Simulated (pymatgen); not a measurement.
# X-ray and neutron powder patterns of CuBiSeO

CuBiSeO, tetragonal, space group P4/nmm (No. 129), a = 3.950 Å and c = 9.068 Å (computed by DFT). Both patterns were computed from this one structure by kinematic theory, for X-rays of 0.4959 Å and neutrons of 1.622 Å (nuclear scattering alone). The axis d doesn’t depend on the wavelength, so lines of the same planes stand at the same place.

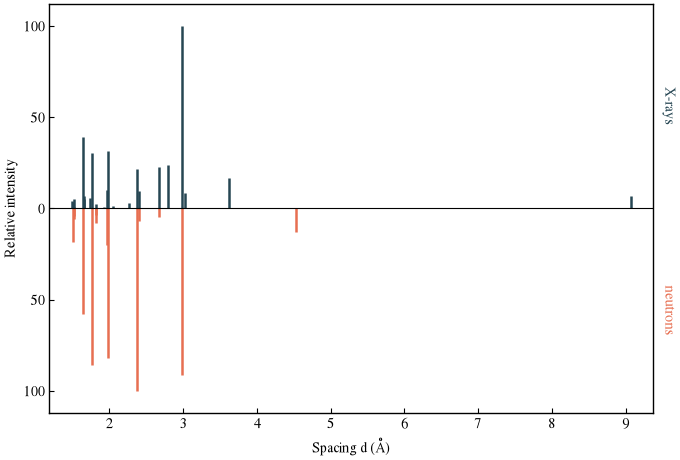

In the range that both cover, (102) (d = 2.978 Å) is the strongest line with X-rays and (112) (d = 2.378 Å) with neutrons. (112) goes from 22 % with X-rays to 100 % with neutrons. X-rays scatter from electrons, so Bi with 83 of them outweighs O with 8, and the atoms' scattering falls off towards small d. Neutrons scatter from nuclei, without such a fall-off, and with scattering lengths that have nothing to do with the number of electrons: 8.5 fm for Bi, 8.0 fm for Se, 7.7 fm for Cu and 5.8 fm for O. The X-ray pattern was computed with B factors of 0.5 to 1.1 Å², the neutron pattern with B factors of 0.5 to 0.7 Å². Both patterns are scaled to their strongest line in the range shown, and some weak lines are left out.

What the underlying runs cost (pymatgen, CuBiSeO), all on 1 thread of Arm Neoverse V2, shared host:

| run | wall time |
| --- | --- |
| X-ray powder pattern | 1.3 s |
| neutron powder pattern | 1.3 s |
